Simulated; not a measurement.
The coordinates of a crystal:

```
Be Cr O
1.0
     5.49700    0.00000    0.00000
     0.00000    8.36800    0.00000
     0.00000    0.00000    6.14700
Be Cr O
4 4 16
Direct
  0.00000 0.00000 0.00000
  0.00000 0.00000 0.50000
  0.50000 0.50000 0.00000
  0.50000 0.50000 0.50000
  0.50000 0.82859 0.25000
  0.50000 0.17141 0.75000
  0.00000 0.32859 0.25000
  0.00000 0.67141 0.75000
  0.50000 0.70182 0.04521
  0.50000 0.29818 0.54521
  0.50000 0.29818 0.95479
  0.50000 0.70182 0.45479
  0.25161 0.94821 0.25000
  0.74839 0.05179 0.75000
  0.25161 0.05179 0.75000
  0.74839 0.94821 0.25000
  0.00000 0.20182 0.04521
  0.00000 0.79818 0.54521
  0.00000 0.79818 0.95479
  0.00000 0.20182 0.45479
  0.75161 0.44821 0.25000
  0.24839 0.55179 0.75000
  0.75161 0.55179 0.75000
  0.24839 0.44821 0.25000
```

### What would you see if this were drawn?

It has the composition BeCrO4. The symmetry is that of Cmcm (No. 63), on a base-centred orthorhombic lattice. One cell contains 4 Be, 4 Cr, 16 O, 24 atoms in all.

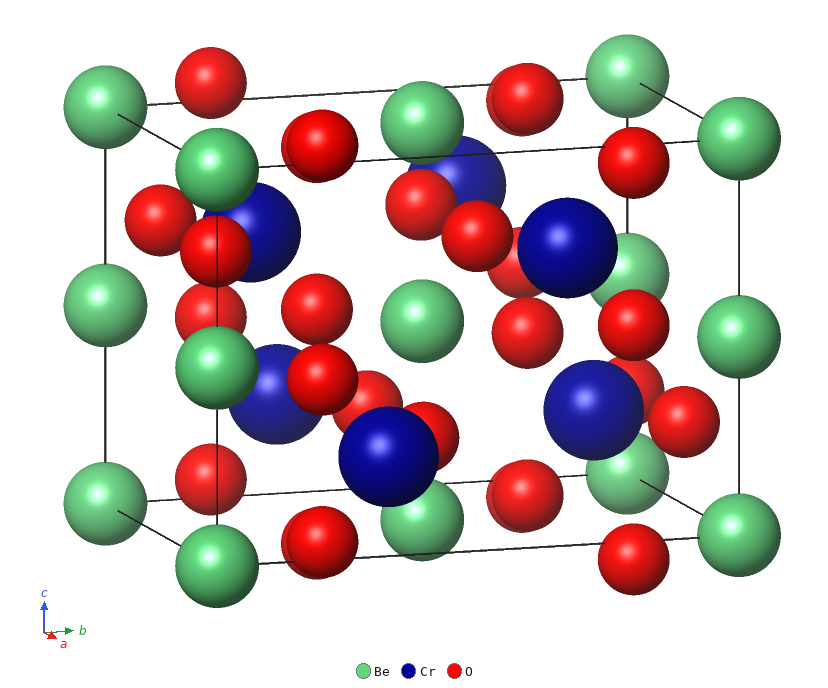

We look at a spheres-only model of the crystal slightly off an axis. One conventional unit cell is outlined, and atoms on its boundary appear in each equivalent place. Colours: beryllium green, chromium blue, oxygen red.

The model was built from a structure as deposited in the Crystallography Open Database, with elements exchanged, so it need not be a known form of the compound. The atoms were relaxed in a fixed cell with DFT, PBE, plane-wave PAW, scalar-relativistic.

At this level of theory the cell isn't at rest (stretched, at -7 GPa), so its distances can differ from those at equilibrium, the more so the softer the solid.

Run time: the run behind this (12 atoms in its input) took 62 s of wall time on one thread (processor not recorded). Command: `dft run input.yaml --threads 1 --pin off --max-ram 3072MiB --backend cpu --events-out ev --progress --plain --runs-dir out`. The program was a development build.
